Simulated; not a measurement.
HF: geometry relaxation

System: HF.
Method: RKS PBE0-D4/def2-TZVP.

Figures and captions count atoms from 1; the log counts them from 0 in places.

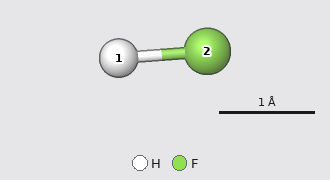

*The input geometry (ball-and-stick view, seen at a tilt; atoms are numbered from 1 in the order of the input).*

### Input
```yaml
crystal:
  periodic: [false, false, false]
  atoms:
    - {symbol: H, position_ang: [-0.065214, -0.610567, -1.819329]}
    - {symbol: F, position_ang: [-0.816413, -0.485504, -2.373531]}
basis:
  gaussian: {orbitals: def2-TZVP}
hamiltonian: {xc: pbe0, dispersion: d4}
relax: {f_tol: 0.005, max_steps: 200}
```

Hardware: 5 CPU threads, shared host.

Launch command:
```bash
dft run in.yaml --threads 5 --pin off --events-out ev --progress --plain --max-ram 66560MiB --backend cpu
```

### Log
```
Functional definition: PBE0
  name "PBE0"
  cite "Adamo & Barone, J. Chem. Phys. 110, 6158 (1999) doi:10.1063/1.478522"
  cite "Perdew, Burke & Ernzerhof, Phys. Rev. Lett. 77, 3865 (1996) doi:10.1103/PhysRevLett.77.3865"
  parent pbe
  parameter a = 0.25
  parameter kappa = 0.804
  parameter beta = 0.06672455060314922
  exchange = (1 - a)*pbe_x(kappa = kappa, mu = beta*pi^2/3) + a*exact_x
  correlation = pbe_c(beta = beta)
200 factors; their error is unknown
mean field evaluation 1: about -2730.4052 eV, gradient 3.1e1 eV
mean field evaluation 2: about -2729.0630 eV, gradient 4.6e1 eV
mean field evaluation 4: about -2731.7753 eV, gradient 1.3e-1 eV
mean field evaluation 8: about -2731.7880 eV, gradient 1.1e-2 eV
mean field -2731.78800592 eV, -100.3913575452 hartree, gradient 6.8e-6 eV, S^2 0.000000; 0 other end points of the search recorded, 0 dependent functions left out
the calculation of the forces begins
reference -2731.78801467 eV, -100.3913578667 hartree; 5, 5 occupied and 32, 32 virtual orbitals, 200 factors
relax step   1: F+E_penalty+E_count = -2731.78952635 eV  Δ(F+E_penalty+E_count) = +0.000e0 eV  max|allowed force component| = 9.758e-1 eV/Å  Δτ_max = 0.0000 Å  (21 SCF iters, accepted)
these checks for a lower state are left out or cut short: starts, cluster_reference, orbital_swaps, neighbouring_geometries, increment
200 factors; their error is unknown
mean field evaluation 16: about -2731.7884 eV, gradient 3.1e-3 eV
mean field -2731.80104249 eV, -100.3918366304 hartree, gradient 2.4e-5 eV, S^2 0.000000; 0 other end points of the search recorded, 0 dependent functions left out
the calculation of the forces begins
reference -2731.80105100 eV, -100.3918369430 hartree; 5, 5 occupied and 32, 32 virtual orbitals, 200 factors
relax step   2: F+E_penalty+E_count = -2731.80255732 eV  Δ(F+E_penalty+E_count) = -1.303e-2 eV  max|allowed force component| = 2.226e-1 eV/Å  Δτ_max = 0.0086 Å  (25 SCF iters, accepted)
these checks for a lower state are left out or cut short: starts, cluster_reference, orbital_swaps, neighbouring_geometries, increment
200 factors; their error is unknown
mean field -2731.80169783 eV, -100.3918607136 hartree, gradient 2.5e-5 eV, S^2 0.000000; 0 other end points of the search recorded, 0 dependent functions left out
the calculation of the forces begins
reference -2731.80170627 eV, -100.3918610236 hartree; 5, 5 occupied and 32, 32 virtual orbitals, 200 factors
relax step   3: F+E_penalty+E_count = -2731.80321104 eV  Δ(F+E_penalty+E_count) = -6.537e-4 eV  max|allowed force component| = 1.311e-2 eV/Å  Δτ_max = 0.0025 Å  (25 SCF iters, accepted)
these checks for a lower state are left out or cut short: starts, cluster_reference, orbital_swaps, neighbouring_geometries, increment
200 factors; their error is unknown
mean field evaluation 32: about -2731.7890 eV, gradient 2.0e-5 eV
mean field -2731.80169947 eV, -100.3918607738 hartree, gradient 2.5e-5 eV, S^2 0.000000; 0 other end points of the search recorded, 0 dependent functions left out
the calculation of the forces begins
reference -2731.80170791 eV, -100.3918610839 hartree; 5, 5 occupied and 32, 32 virtual orbitals, 200 factors
relax step   4: F+E_penalty+E_count = -2731.80321280 eV  Δ(F+E_penalty+E_count) = -1.766e-6 eV  max|allowed force component| = 5.946e-3 eV/Å  Δτ_max = 0.0002 Å  (25 SCF iters, accepted)
these checks for a lower state are left out or cut short: starts, cluster_reference, orbital_swaps, neighbouring_geometries, increment
200 factors; their error is unknown
mean field -2731.80169997 eV, -100.3918607921 hartree, gradient 2.5e-5 eV, S^2 0.000000; 0 other end points of the search recorded, 0 dependent functions left out
the calculation of the forces begins
reference -2731.80170840 eV, -100.3918611022 hartree; 5, 5 occupied and 32, 32 virtual orbitals, 200 factors
relax step   5: F+E_penalty+E_count = -2731.80321326 eV  Δ(F+E_penalty+E_count) = -4.580e-7 eV  max|allowed force component| = 2.853e-6 eV/Å  Δτ_max = 0.0001 Å  (25 SCF iters, accepted)
200 factors; their error is unknown
mean field evaluation 64: about -2731.8017 eV, gradient 1.7e-4 eV
```

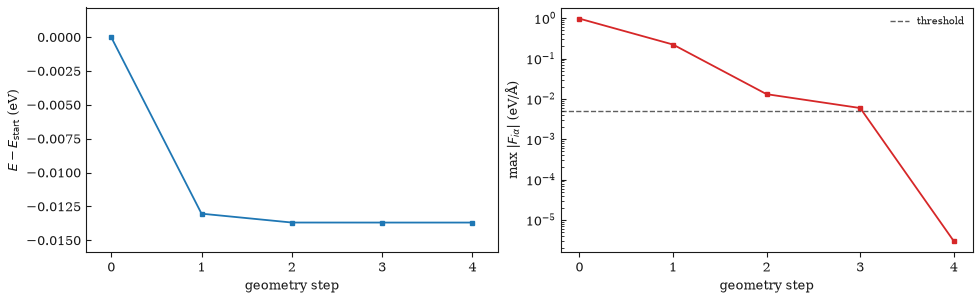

*Progress of the relaxation, step by step (the first geometry is step 0 here and step 1 in the log).*

After 4 geometry steps the energy has fallen by 0.014 eV. Largest force component: 0.98 eV/Å at the start, under 0.0001 eV/Å at the end. The largest moves after the best rigid fit, 0.011 Å, are those of H1 and F2. By element the largest moves are H 0.011 Å, F 0.011 Å. Among the contacts that change: H1–F2 0.942 → 0.920 Å. (Atoms are counted from 1 in the order of the input.)

```
mean field -2731.80169997 eV, -100.3918607921 hartree, gradient 2.5e-5 eV, S^2 0.000000; 1 other end points of the search recorded, 0 dependent functions left out
the calculation of the forces begins
reference -2731.80170840 eV, -100.3918611022 hartree; 5, 5 occupied and 32, 32 virtual orbitals, 200 factors
Total energy: -2731.80322170 eV, -100.3919167147 hartree
Atom 0 at    -0.073906    -0.609120    -1.825742 Å, force    -0.000003     0.000000    -0.000002 eV/Å
Atom 1 at    -0.807721    -0.486951    -2.367118 Å, force     0.000003    -0.000000     0.000002 eV/Å
Dipole moment:     0.319689    -0.053223     0.235853 e Å
```

### Trajectory as extended XYZ (Å, eV, eV/Å), 5 frames, from step=1 to step=5
```
2
Properties=species:S:1:pos:R:3:forces:R:3 step=1 energy=-2731.78953
H    -0.0652   -0.6106   -1.8193   -0.9758   0.1625  -0.7199
F    -0.8164   -0.4855   -2.3735    0.9758  -0.1625   0.7199
2
Properties=species:S:1:pos:R:3:forces:R:3 step=2 energy=-2731.80256
H    -0.0720   -0.6094   -1.8244   -0.2226   0.0371  -0.1642
F    -0.8096   -0.4866   -2.3685    0.2226  -0.0371   0.1642
2
Properties=species:S:1:pos:R:3:forces:R:3 step=3 energy=-2731.80321
H    -0.0740   -0.6091   -1.8258    0.0131  -0.0022   0.0097
F    -0.8076   -0.4870   -2.3670   -0.0131   0.0022  -0.0097
2
Properties=species:S:1:pos:R:3:forces:R:3 step=4 energy=-2731.80321
H    -0.0739   -0.6091   -1.8257   -0.0059   0.0010  -0.0044
F    -0.8078   -0.4869   -2.3672    0.0059  -0.0010   0.0044
2
Properties=species:S:1:pos:R:3:forces:R:3 step=5 energy=-2731.80321
H    -0.0739   -0.6091   -1.8257    0.0000   0.0000   0.0000
F    -0.8077   -0.4870   -2.3671    0.0000   0.0000   0.0000
```

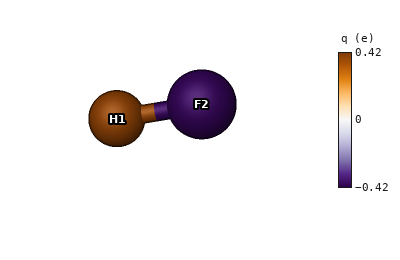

*Mulliken charges, as the colour of each atom (ball-and-stick view, seen at an oblique angle; atoms are numbered from 1 in the order of the input).*

By element: H +0.40 and F −0.40 e.

### Results in brief

```tsv
quantity	value
outcome	converged
total energy	−2731.8032 eV
mean-field energy	−2731.8017 eV
dispersion energy	−0.0015 eV
SCF solution under orbital rotations	stable
largest force (length of the vector) at the end	under 0.001 eV/Å
dipole moment	1.93 D
wall time	0.8 s (CPU time 1.6 s)
peak memory	1.4 GiB
```

Hardware: 5 threads of AMD EPYC 7R13. The machine was shared, and the program was a development build.
